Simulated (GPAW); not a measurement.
# A resonance of the Rh L₃ edge of Rh (Rhodium, Fm-3m) against bond length

The cell was scaled uniformly, with the atoms at fixed fractional places, and the Rh L₃ spectrum of atom 1 (12 Rh at 2.68 Å (cuboctahedral, site symmetry m-3m) at V × 1) was computed each time (GPAW, PBE, excited-electron core hole (neutral cell), 13-atom cell with 6.0 Å between holes, 7×7×7 k points, dipole transitions, Gaussian full width 2.13 eV up to 4 eV, rising linearly to 3.5 eV at 25 eV). One of the maxima over 12 eV that can be followed through the series is drawn at random; its energy counts from each run's own zero, the lowest empty level, and is refined by a parabola through three grid points.

| volume | nearest distance R (Å) | maximum (eV) |
| --- | --- | --- |
| V × 0.94 | 2.629 | 23.25 |
| V × 0.97 | 2.657 | ? |
| V × 1 | 2.684 | 22.46 |
| V × 1.03 | 2.711 | 22.08 |
| V × 1.06 | 2.737 | 21.72 |

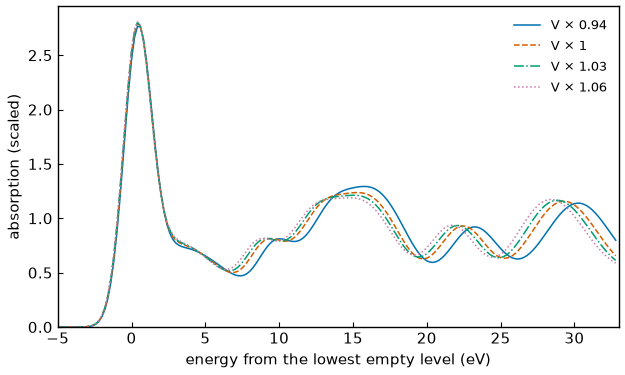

The spectra of the runs whose value is given.

The database entry behind the starting cell differs from later determinations by our own check (an axis about 0.2 % short against later determinations), so it need not match the best structure at ambient conditions.

**Question.** A scattering resonance should follow E = a + b/R². Fit this to the given rows and predict the maximum at V × 0.97.

With x = 1/R²: 0.14468, 0.13881, 0.13606 and 0.13349 Å⁻², mean 0.13826; the mean of E is 22.377 eV. Σ(x − x̄)(E − Ē) = 0.009438 and Σ(x − x̄)² = 6.911e-05, so b = 136.6 eV Å² and a = 22.377 − 136.6 × 0.13826 = 3.50 eV. The line passes the given rows within 0.01 eV. At R = 2.657 Å, x = 0.14165 and E = 22.84 eV. The run gives 22.84 eV: the interpolation misses by +0.00 eV, against a total move of 1.53 eV over the series. The offset a shouldn't be read as the rule's energy origin: the zero itself moves with volume. Over so small a range of R any smooth trend fits this form. Only the L₃ part is meant: spin–orbit coupling of the core level isn't computed and the L₂ copy isn't added. The script folds with a Gaussian, whereas the core hole's own line is a Lorentzian, so the onset is too steep and the first peak too high.

Wall times in the study that this comes from, which may hold more runs than are used here (GPAW, PBE, Rh, cutoff 430 eV), all on 4 MPI ranks of AMD EPYC 9R45 (Zen 5), shared host:

| run | atoms | k-mesh | spectrum's k-mesh | empty bands | core hole | wall time |
| --- | --- | --- | --- | --- | --- | --- |
| SCF | 1 | 11×11×11 | – | – | – | 3.9 s |
| core-level spectrum | 13 | 5×5×5 | 7×7×7 | 174 | XCH | 4 min |
| core-level spectrum | 13 | 5×5×5 | 7×7×7 | 167 | XCH | 3.9 min |
| core-level spectrum | 13 | 5×5×5 | 7×7×7 | 170 | XCH | 3.9 min |
| core-level spectrum | 13 | 5×5×5 | 7×7×7 | 177 | XCH | 4 min |
| core-level spectrum | 13 | 5×5×5 | 7×7×7 | 180 | XCH | 4.1 min |

[Hosts, paths, dates, database ids (printed as entryN), source tags and the programs' standing remarks are cut or masked in the printed files.]

[Lists of maxima count a maximum above −3 eV only where it reaches 4 % of the highest in the window and stands out from its surroundings by 2 % of it (1.5 % where it reaches 55 %); shoulders and weaker maxima are passed over, and of the rest the first, up to two pre-edge ones and the few strongest are named.]
